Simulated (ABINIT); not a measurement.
# BN: electron bands

Qingsongite (BN) in the cubic space group F4̄3m, a = 3.615 Å. The bands below were taken from a PBE calculation by ABINIT (a plane-wave cutoff of 980 eV). Dots are the computed points. Zero is the top of the valence band.

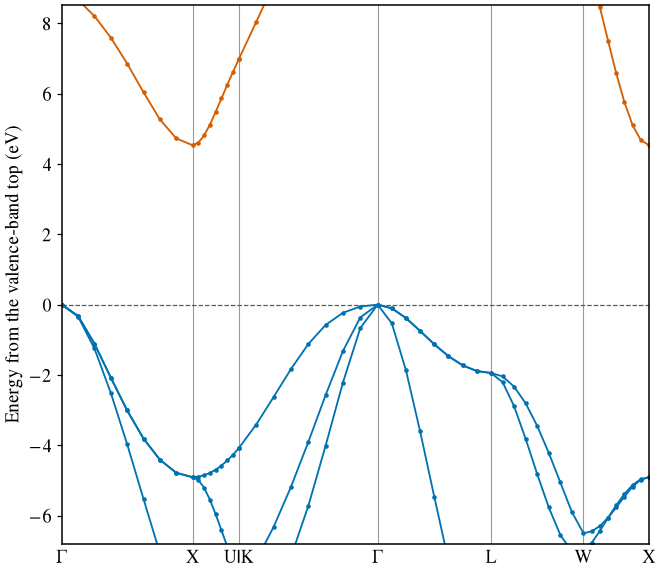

On the lines shown, the highest filled state is at Γ, the lowest empty one at X. The gap between them is 4.54 eV and indirect; the smallest vertical gap is 8.88 eV, at Γ. Gaps from PBE tend to fall short of measured ones, often by a third or more.

Wall times in the study that this comes from, which may hold more runs than are used here (ABINIT, PBE, BN, 2 atoms, cutoff 36 Ha), all on 4 MPI ranks of Arm Neoverse V2, shared host:

| run | k-mesh | wall time |
| --- | --- | --- |
| SCF | 10×10×10 | 4 s |
| bands | – | 3 s |

Each time is that of one step. Some steps read the files of earlier runs, which need not all be listed here.
